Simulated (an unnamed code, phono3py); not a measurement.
# Scattering channels in RbCl (Fm-3m), one at a time

Aim: with force constants in hand, see how mesh, solver, isotopes and boundaries change the conductivity of RbCl.

Experimental results on record:
- thermal conductivity 2.8 W/m/K near room temperature (given in “Combining the AFLOW GIBBS and Elastic Libraries to efficiently and robustly screen thermo-mechanical properties of solids”, 2017, arXiv:1611.05714)

Method: DFT LDA, scalar-relativistic, plane waves, PAW; phono3py on the unnamed code's force constants, in phono3py 4.10.0.

The database entry behind the starting cell differs from later determinations by our own check (about 0.5 % short), so it need not match the best structure at ambient conditions.

## (1) The structure

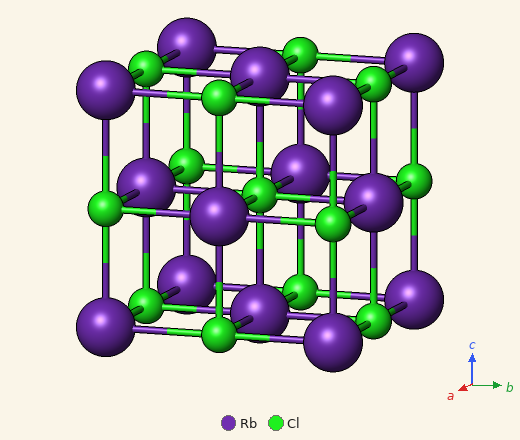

The cell as given, slightly off an axis (rubidium purple, chlorine green). This picture shows the conventional cell, with its axes. Some periodic images of atoms are drawn too.

As a file:

```cif
data_structure
_symmetry_space_group_name_H-M 'Fm-3m'
_symmetry_Int_Tables_number 225
_cell_length_a 6.3771
_cell_length_b 6.3771
_cell_length_c 6.3771
_cell_angle_alpha 90.000
_cell_angle_beta 90.000
_cell_angle_gamma 90.000
_cell_volume 259.34
loop_
_atom_site_label
_atom_site_type_symbol
_atom_site_symmetry_multiplicity
_atom_site_Wyckoff_symbol
_atom_site_fract_x
_atom_site_fract_y
_atom_site_fract_z
_atom_site_occupancy
Rb1 Rb 4 a 0.00000 0.00000 0.00000 1
Cl1 Cl 4 b 0.50000 0.00000 0.00000 1
```

## (2) Relaxation-time solution

The base run: each mode relaxes on its own with natural isotopes, and rates are split into normal and umklapp parts.

File phono3py.yaml:

```yaml
phono3py:
  version: "4.10.0"
  frequency_unit_conversion_factor: 15.633302
  symmetry_tolerance: 1.00000e-05

physical_unit:
  atomic_mass: "AMU"
  length: "angstrom"

space_group:
  type: "Fm-3m"
  number: 225
  Hall_symbol: "-F 4 2 3"

primitive_matrix:
- [  1.000000000000000,  0.000000000000000,  0.000000000000000 ]
- [  0.000000000000000,  1.000000000000000,  0.000000000000000 ]
- [  0.000000000000000,  0.000000000000000,  1.000000000000000 ]

supercell_matrix:
- [   3,   0,   0 ]
- [   0,   3,   0 ]
- [   0,   0,   3 ]

# [primitive_cell block left out]
unit_cell:
  lattice:
  - [     0.000000000000000,     3.188540650900000,     3.188540650900000 ] # a
  - [     3.188540650900000,     0.000000000000000,     3.188540650900000 ] # b
  - [     3.188540650900000,     3.188540650900000,     0.000000000000000 ] # c
  points:
  - symbol: Rb # 1
    coordinates: [  0.000000000000000,  0.000000000000000,  0.000000000000000 ]
    mass: 85.467800
    reduced_to: 1
  - symbol: Cl # 2
    coordinates: [  0.500000000000000,  0.500000000000000,  0.500000000000000 ]
    mass: 35.450000
    reduced_to: 2

# [supercell block left out]
phonon_supercell_matrix:
- [   6,   0,   0 ]
- [   0,   6,   0 ]
- [   0,   0,   6 ]

# [phonon_primitive_cell block left out]
# [phonon_supercell block left out]
nac:
  born_effective_charge:
  - # 1 (Rb)
    - [  1.157822255154862,  0.000000000000000,  0.000000000000000 ]
    - [  0.000000000000000,  1.157822255154862,  0.000000000000000 ]
    - [  0.000000000000000,  0.000000000000000,  1.157822255154862 ]
  - # 2 (Cl)
    - [ -1.157822255154862,  0.000000000000000,  0.000000000000000 ]
    - [  0.000000000000000, -1.157822255154862,  0.000000000000000 ]
    - [  0.000000000000000,  0.000000000000000, -1.157822255154862 ]
  dielectric_constant:
    - [  2.518556897856578,  0.000000000000000,  0.000000000000000 ]
    - [  0.000000000000000,  2.518556897856579,  0.000000000000000 ]
    - [  0.000000000000000,  0.000000000000000,  2.518556897856579 ]
  unit_conversion_factor: 14.399645
```

On the command line:

```
$ phono3py phono3py.yaml --mesh 17 17 17 --br --isotope --nu --ts 100 150 200 300 400 500
```

What it wrote:

```text
Rust backend (phonors) using rayon (16 threads).
Running in phono3py.load mode.
Spglib version 2.8.0
----------------------------- General settings -----------------------------
Run mode: conductivity-RTA
HDF5 data compression filter: gzip
Crystal structure was read from "phono3py.yaml".
Supercell (dim): [3 3 3]
Phonon supercell (dim-fc2): [6 6 6]
Primitive matrix:
  [1. 0. 0.]
  [0. 1. 0.]
  [0. 0. 1.]
Spacegroup: Fm-3m (225)
Use -v option to watch primitive cell, unit cell, and supercell structures.
NAC parameters were read from "phono3py.yaml".
fc3 was read from "fc3.hdf5".
fc2 was read from "fc2.hdf5".
----------------------------- Force constants ------------------------------
Max drift of fc3: -0.00000000 (yyy) -0.00000000 (yyy) -0.00000000 (yyy)
Max drift of fc2: -0.00000000 (zz) -0.00000000 (zz)
--------------------------- Calculation settings ---------------------------
Non-analytical term correction (NAC): True
NAC unit conversion factor:  14.39964
BZ integration: Tetrahedron-method
Temperature:  100.0  150.0  200.0  300.0  400.0 ... 500.0
Cutoff frequency: 0.01
Mesh sampling: [ 17 17 17 ]
Generating grid system ... [ 17 17 17 ]
fc3-r2q-transformation over three atoms: True
--------------------------- Phonon calculations ----------------------------
Use NAC by Gonze et al. (no real space sum in current implementation)
  PRB 50, 13035(R) (1994), PRB 55, 10355 (1997)
  G-cutoff distance: 1.03, Number of G-points: 307, Lambda: 0.17
Running harmonic phonon calculations...
-------------------- Lattice thermal conductivity (RTA) --------------------
Running heat capacity calculations...
Running velocity calculations...
Running isotope scattering calculations with tetrahedron method...
======================= Grid point 0 (1/165) =======================
q-point: ( 0.00  0.00  0.00)
Boundary mean free path (millimeter): 1000.000
Mass variance parameters: 1.10e-04 5.83e-04
Number of triplets: 165
Frequency     group velocity (x, y, z)     |gv|
  -0.000   (   0.000    0.000    0.000)    0.000
  -0.000   (   0.000    0.000    0.000)    0.000
   0.000   (   0.000    0.000    0.000)    0.000
   3.951   (   0.000    0.000    0.000)    0.000
   3.951   (   0.000    0.000    0.000)    0.000
   3.951   (   0.000    0.000    0.000)    0.000
======================= Grid point 1 (2/165) =======================
q-point: ( 0.06  0.00  0.00)
Boundary mean free path (millimeter): 1000.000
Mass variance parameters: 1.10e-04 5.83e-04
Number of triplets: 489
Frequency     group velocity (x, y, z)     |gv|
   0.377   ( -13.537   13.537   13.537)   23.447
   0.377   ( -13.537   13.537   13.537)   23.447
   0.484   ( -17.396   17.396   17.396)   30.131
   3.943   (   0.551   -0.551   -0.551)    0.954
   3.943   (   0.551   -0.551   -0.551)    0.954
   5.466   (   1.443   -1.443   -1.443)    2.499
[162 grid points left out]
======================= Grid point 1322 (165/165) =======================
q-point: ( 0.71  0.47  0.24)
Boundary mean free path (millimeter): 1000.000
Mass variance parameters: 1.10e-04 5.83e-04
Number of triplets: 1305
Frequency     group velocity (x, y, z)     |gv|
   1.763   (  -0.000   10.382    1.185)   10.450
   1.887   (   0.000   -9.513   -5.423)   10.950
   2.501   (  -0.000    4.929   -1.491)    5.150
   3.852   (   0.000   -1.690    0.764)    1.855
   4.124   (  -0.000    1.582    0.205)    1.595
   4.140   (   0.000   -1.402   -0.224)    1.420
=================== End of collection of collisions ===================
----------- Thermal conductivity (W/m-k) with tetrahedron method -----------
#  T(K)        xx         yy         zz         yz         xz         xy
  100.0      15.860     15.860     15.860      0.000      0.000     -0.000
  150.0      10.138     10.138     10.138      0.000      0.000     -0.000
  200.0       7.503      7.503      7.503      0.000      0.000     -0.000
  300.0       4.963      4.963      4.963      0.000      0.000     -0.000
  400.0       3.716      3.716      3.716      0.000      0.000     -0.000
  500.0       2.972      2.972      2.972      0.000      0.000     -0.000

Thermal conductivity related properties were written into
"kappa-m171717.hdf5".
Summary of calculation was written in "phono3py.yaml".
```

The job ended after 9.6 s (16 threads of Arm Neoverse V2, shared host; peak memory 0.22 GiB).

Numbers from this step:

| Property | Result |
| --- | --- |
| κ at 300 K | 4.963 W/m/K |
| κ xx, yy, zz at 300 K | 4.963, 4.963, 4.963 W/m/K |
| normal share of three-phonon scattering at 300 K | 0.569 |

W/m/K. Kappa, by row:

| T (K) | xx | yy | zz | yz | xz | xy |
| --- | --- | --- | --- | --- | --- | --- |
| 100 | 15.86 | 15.86 | 15.86 | 0 | 0 | 0 |
| 150 | 10.14 | 10.14 | 10.14 | 0 | 0 | 0 |
| 200 | 7.503 | 7.503 | 7.503 | 0 | 0 | 0 |
| 300 | 4.963 | 4.963 | 4.963 | 0 | 0 | 0 |
| 400 | 3.716 | 3.716 | 3.716 | 0 | 0 | 0 |
| 500 | 2.972 | 2.972 | 2.972 | 0 | 0 | 0 |

The lattice thermal conductivity, xx by temperature:

| temperature (K) | lattice thermal conductivity, xx (W/m/K) |
| --- | --- |
| 100 | 15.9 |
| 150 | 10.1 |
| 200 | 7.50 |
| 300 | 4.96 |
| 400 | 3.72 |
| 500 | 2.97 |

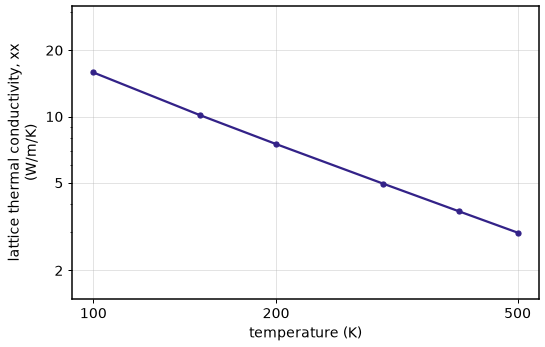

Lattice thermal conductivity, xx against temperature.

Table of mean scattering rate at 300 K by frequency:

| frequency (THz) | normal (1/ps) | umklapp (1/ps) |
| --- | --- | --- |
| 0.11 | - | - |
| 0.34 | 0.0221 | 0.00168 |
| 0.57 | 0.0387 | 0.00757 |
| 0.80 | 0.0689 | 0.015 |
| 1.03 | 0.0629 | 0.0174 |
| 1.25 | 0.0632 | 0.025 |
| 1.48 | 0.0667 | 0.0414 |
| 1.71 | 0.068 | 0.0644 |
| 1.94 | 0.0728 | 0.0994 |
| 2.17 | 0.0977 | 0.101 |
| 2.39 | 0.122 | 0.114 |
| 2.62 | 0.153 | 0.116 |
| 2.85 | 0.19 | 0.12 |
| 3.08 | 0.245 | 0.213 |
| 3.31 | 0.38 | 0.271 |
| 3.53 | 0.383 | 0.135 |
| 3.76 | 0.284 | 0.144 |
| 3.99 | 0.201 | 0.149 |
| 4.22 | 0.187 | 0.187 |
| 4.45 | 0.337 | 0.196 |
| 4.67 | 0.604 | 0.176 |
| 4.90 | 1.1 | 0.204 |
| 5.13 | 1.93 | 0.324 |
| 5.36 | 3.66 | 0.314 |

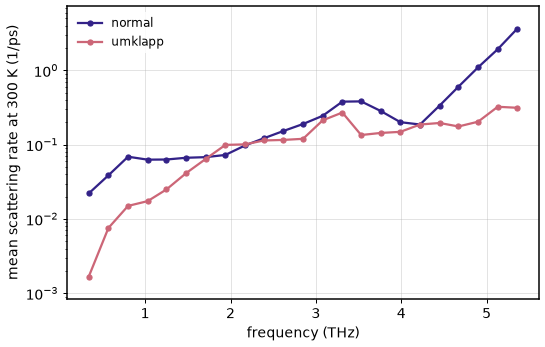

Mean scattering rate at 300 K, plotted against frequency.

The base value at 300 K is 4.96 W/(m K).

The lattice thermal conductivity, xx is 4.96 W/m/K at 300 K, going as T^-1.0 above 200 K.

## (3) Two programs, one set of constants

This step: DFT LDA, scalar-relativistic, plane waves, PAW (unnamed code).

The unnamed code's figure includes its coherence part. Comparison, by row:

| T (K) | unnamed-code RTA (W/m/K) | phono3py RTA (W/m/K) | difference (%) |
| --- | --- | --- | --- |
| 100 | 15.95 | 15.86 | -0.56 |
| 150 | 10.21 | 10.14 | -0.69 |
| 200 | 7.565 | 7.503 | -0.82 |
| 300 | 5.024 | 4.963 | -1.21 |
| 400 | 3.781 | 3.716 | -1.72 |
| 500 | 3.041 | 2.972 | -2.27 |

## (4) Without isotopes, third order supercell 3×3×3, supercell 6×6×6

Leaving out the isotope term shows how much the natural mass disorder scatters.

This step: DFT LDA, scalar-relativistic, plane waves, PAW; phono3py on the unnamed code's force constants (phono3py 4.10.0).

phono3py.yaml is that of step 2.

On the command line:

```
$ phono3py phono3py.yaml --mesh 17 17 17 --br --ts 100 150 200 300 400 500
```

What it wrote:

```text
[banner, memory and clock lines left out]
Rust backend (phonors) using rayon (16 threads).
Running in phono3py.load mode.
Spglib version 2.8.0
----------------------------- General settings -----------------------------
Run mode: conductivity-RTA
HDF5 data compression filter: gzip
Crystal structure was read from "phono3py.yaml".
Supercell (dim): [3 3 3]
Phonon supercell (dim-fc2): [6 6 6]
Primitive matrix:
  [1. 0. 0.]
  [0. 1. 0.]
  [0. 0. 1.]
Spacegroup: Fm-3m (225)
Use -v option to watch primitive cell, unit cell, and supercell structures.
NAC parameters were read from "phono3py.yaml".
fc3 was read from "fc3.hdf5".
fc2 was read from "fc2.hdf5".
----------------------------- Force constants ------------------------------
Max drift of fc3: -0.00000000 (yyy) -0.00000000 (yyy) -0.00000000 (yyy)
Max drift of fc2: -0.00000000 (zz) -0.00000000 (zz)
--------------------------- Calculation settings ---------------------------
Non-analytical term correction (NAC): True
NAC unit conversion factor:  14.39964
BZ integration: Tetrahedron-method
Temperature:  100.0  150.0  200.0  300.0  400.0 ... 500.0
Cutoff frequency: 0.01
Mesh sampling: [ 17 17 17 ]
Generating grid system ... [ 17 17 17 ]
fc3-r2q-transformation over three atoms: True
--------------------------- Phonon calculations ----------------------------
  PRB 50, 13035(R) (1994), PRB 55, 10355 (1997)
  G-cutoff distance: 1.03, Number of G-points: 307, Lambda: 0.17
Running harmonic phonon calculations...
-------------------- Lattice thermal conductivity (RTA) --------------------
Running heat capacity calculations...
Running velocity calculations...
======================= Grid point 0 (1/165) =======================
q-point: ( 0.00  0.00  0.00)
Boundary mean free path (millimeter): 1000.000
Number of triplets: 165
Frequency     group velocity (x, y, z)     |gv|
  -0.000   (   0.000    0.000    0.000)    0.000
  -0.000   (   0.000    0.000    0.000)    0.000
   0.000   (   0.000    0.000    0.000)    0.000
   3.951   (   0.000    0.000    0.000)    0.000
   3.951   (   0.000    0.000    0.000)    0.000
   3.951   (   0.000    0.000    0.000)    0.000
======================= Grid point 1 (2/165) =======================
q-point: ( 0.06  0.00  0.00)
Boundary mean free path (millimeter): 1000.000
Number of triplets: 489
Frequency     group velocity (x, y, z)     |gv|
   0.377   ( -13.537   13.537   13.537)   23.447
   0.377   ( -13.537   13.537   13.537)   23.447
   0.484   ( -17.396   17.396   17.396)   30.131
   3.943   (   0.551   -0.551   -0.551)    0.954
   3.943   (   0.551   -0.551   -0.551)    0.954
   5.466   (   1.443   -1.443   -1.443)    2.499
[162 grid points left out]
======================= Grid point 1322 (165/165) =======================
q-point: ( 0.71  0.47  0.24)
Boundary mean free path (millimeter): 1000.000
Number of triplets: 1305
Frequency     group velocity (x, y, z)     |gv|
   1.763   (  -0.000   10.382    1.185)   10.450
   1.887   (   0.000   -9.513   -5.423)   10.950
   2.501   (  -0.000    4.929   -1.491)    5.150
   3.852   (   0.000   -1.690    0.764)    1.855
   4.124   (  -0.000    1.582    0.205)    1.595
   4.140   (   0.000   -1.402   -0.224)    1.420
=================== End of collection of collisions ===================
----------- Thermal conductivity (W/m-k) with tetrahedron method -----------
#  T(K)        xx         yy         zz         yz         xz         xy
  100.0      16.451     16.451     16.451      0.000      0.000     -0.000
  150.0      10.396     10.396     10.396      0.000      0.000     -0.000
  200.0       7.649      7.649      7.649      0.000      0.000     -0.000
  300.0       5.030      5.030      5.030      0.000      0.000     -0.000
  400.0       3.754      3.754      3.754      0.000      0.000     -0.000
  500.0       2.997      2.997      2.997      0.000      0.000     -0.000

Thermal conductivity related properties were written into
"kappa-m171717.hdf5".
Summary of calculation was written in "phono3py.yaml".
```

It took 8.5 s on 16 threads; peak memory 0.22 GiB.

This step gave:

```
κ at 300 K            : 5.03 W/m/K
κ xx, yy, zz at 300 K : 5.03, 5.03, 5.03 W/m/K
```

W/m/K. Kappa, by row:

| T (K) | xx | yy | zz | yz | xz | xy |
| --- | --- | --- | --- | --- | --- | --- |
| 100 | 16.45 | 16.45 | 16.45 | 0 | 0 | 0 |
| 150 | 10.4 | 10.4 | 10.4 | 0 | 0 | 0 |
| 200 | 7.649 | 7.649 | 7.649 | 0 | 0 | 0 |
| 300 | 5.03 | 5.03 | 5.03 | 0 | 0 | 0 |
| 400 | 3.754 | 3.754 | 3.754 | 0 | 0 | 0 |
| 500 | 2.997 | 2.997 | 2.997 | 0 | 0 | 0 |

κ at 300 K goes from 4.96 in the base run to 5.03 W/(m K).

## (5) Another q-mesh, third order supercell 3×3×3, supercell 6×6×6

The q-mesh of the transport sums changes, with the same scattering terms.

phono3py.yaml is that of step 4.

On the command line:

```
$ phono3py phono3py.yaml --mesh 3 3 3 --br --isotope --ts 100 300
```

What it wrote:

```text
[banner, memory and clock lines left out]
Rust backend (phonors) using rayon (16 threads).
Running in phono3py.load mode.
Spglib version 2.8.0
----------------------------- General settings -----------------------------
Run mode: conductivity-RTA
HDF5 data compression filter: gzip
Crystal structure was read from "phono3py.yaml".
Supercell (dim): [3 3 3]
Phonon supercell (dim-fc2): [6 6 6]
Primitive matrix:
  [1. 0. 0.]
  [0. 1. 0.]
  [0. 0. 1.]
Spacegroup: Fm-3m (225)
Use -v option to watch primitive cell, unit cell, and supercell structures.
NAC parameters were read from "phono3py.yaml".
fc3 was read from "fc3.hdf5".
fc2 was read from "fc2.hdf5".
----------------------------- Force constants ------------------------------
Max drift of fc3: -0.00000000 (yyy) -0.00000000 (yyy) -0.00000000 (yyy)
Max drift of fc2: -0.00000000 (zz) -0.00000000 (zz)
--------------------------- Calculation settings ---------------------------
Non-analytical term correction (NAC): True
NAC unit conversion factor:  14.39964
BZ integration: Tetrahedron-method
Temperature:  100.0  300.0
Cutoff frequency: 0.01
Mesh sampling: [ 3 3 3 ]
Generating grid system ... [ 3 3 3 ]
fc3-r2q-transformation over three atoms: True
--------------------------- Phonon calculations ----------------------------
  PRB 50, 13035(R) (1994), PRB 55, 10355 (1997)
  G-cutoff distance: 1.03, Number of G-points: 307, Lambda: 0.17
Running harmonic phonon calculations...
-------------------- Lattice thermal conductivity (RTA) --------------------
Running heat capacity calculations...
Running velocity calculations...
Running isotope scattering calculations with tetrahedron method...
======================= Grid point 0 (1/4) =======================
q-point: ( 0.00  0.00  0.00)
Boundary mean free path (millimeter): 1000.000
Mass variance parameters: 1.10e-04 5.83e-04
Number of triplets: 4
Frequency     group velocity (x, y, z)     |gv|
  -0.000   (   0.000    0.000    0.000)    0.000
  -0.000   (   0.000    0.000    0.000)    0.000
   0.000   (   0.000    0.000    0.000)    0.000
   3.951   (   0.000    0.000    0.000)    0.000
   3.951   (   0.000    0.000    0.000)    0.000
   3.951   (   0.000    0.000    0.000)    0.000
======================= Grid point 1 (2/4) =======================
q-point: ( 0.33  0.00  0.00)
Boundary mean free path (millimeter): 1000.000
Mass variance parameters: 1.10e-04 5.83e-04
Number of triplets: 6
Frequency     group velocity (x, y, z)     |gv|
   1.879   (  -8.436    8.436    8.436)   14.612
   1.879   (  -8.436    8.436    8.436)   14.612
   2.562   ( -13.707   13.707   13.707)   23.741
   3.736   (   2.430   -2.430   -2.430)    4.209
   3.736   (   2.430   -2.430   -2.430)    4.209
   4.908   (   6.795   -6.795   -6.795)   11.769
======================= Grid point 4 (3/4) =======================
q-point: ( 0.33  0.33  0.00)
Boundary mean free path (millimeter): 1000.000
Mass variance parameters: 1.10e-04 5.83e-04
Number of triplets: 6
Frequency     group velocity (x, y, z)     |gv|
   1.030   (  -0.000    0.000    5.424)    5.424
   1.030   (  -0.000    0.000    5.424)    5.424
   2.855   (   0.000   -0.000   -6.268)    6.268
   4.029   (  -0.000    0.000    0.685)    0.685
   4.029   (  -0.000    0.000    0.685)    0.685
   4.167   (   0.000   -0.000   -5.396)    5.396
======================= Grid point 5 (4/4) =======================
q-point: (-0.33  0.33  0.00)
Boundary mean free path (millimeter): 1000.000
Mass variance parameters: 1.10e-04 5.83e-04
Number of triplets: 8
Frequency     group velocity (x, y, z)     |gv|
   1.856   (   6.841   -6.841    0.000)    9.675
   2.020   (  -8.811    8.811    0.000)   12.460
   2.664   ( -13.121   13.121    0.000)   18.556
   3.759   (   4.503   -4.503    0.000)    6.368
   4.139   (   1.012   -1.012    0.000)    1.431
   4.154   (  -1.303    1.303    0.000)    1.843
=================== End of collection of collisions ===================
----------- Thermal conductivity (W/m-k) with tetrahedron method -----------
#  T(K)        xx         yy         zz         yz         xz         xy
  100.0       9.135      9.135      9.135     -0.000      0.000     -0.000
  300.0       3.133      3.133      3.133     -0.000      0.000     -0.000

Thermal conductivity related properties were written into
"kappa-m333.hdf5".
Summary of calculation was written in "phono3py.yaml".
```

Run time: 2.8 s. Hardware: 16 threads; peak memory 0.22 GiB; 2.8 s of CPU time.

This step gave:

| Quantity | Value |
| --- | --- |
| κ at 300 K | 3.133 W/m/K |
| κ xx, yy, zz at 300 K | 3.133, 3.133, 3.133 W/m/K |

W/m/K. Kappa, by row:

| T (K) | xx | yy | zz | yz | xz | xy |
| --- | --- | --- | --- | --- | --- | --- |
| 100 | 9.135 | 9.135 | 9.135 | 0 | 0 | 0 |
| 300 | 3.133 | 3.133 | 3.133 | 0 | 0 | 0 |

This mesh is too coarse for the transport sums: κ at 300 K comes out at 3.13 against 4.96 W/(m K) in the base run.

(Part 1 of 5 ends here.)

[Logs are printed without paths, hosts, clocks, repeated set-up lines and the standing remarks that a program may print on its own settings, such as how far it seeks lower states.]

[Hosts, paths, dates, database ids (printed as entryN), source tags and the programs' standing remarks are cut or masked in the printed files.]

[A step with changed settings may run another functional than the one named; its input shows which.]
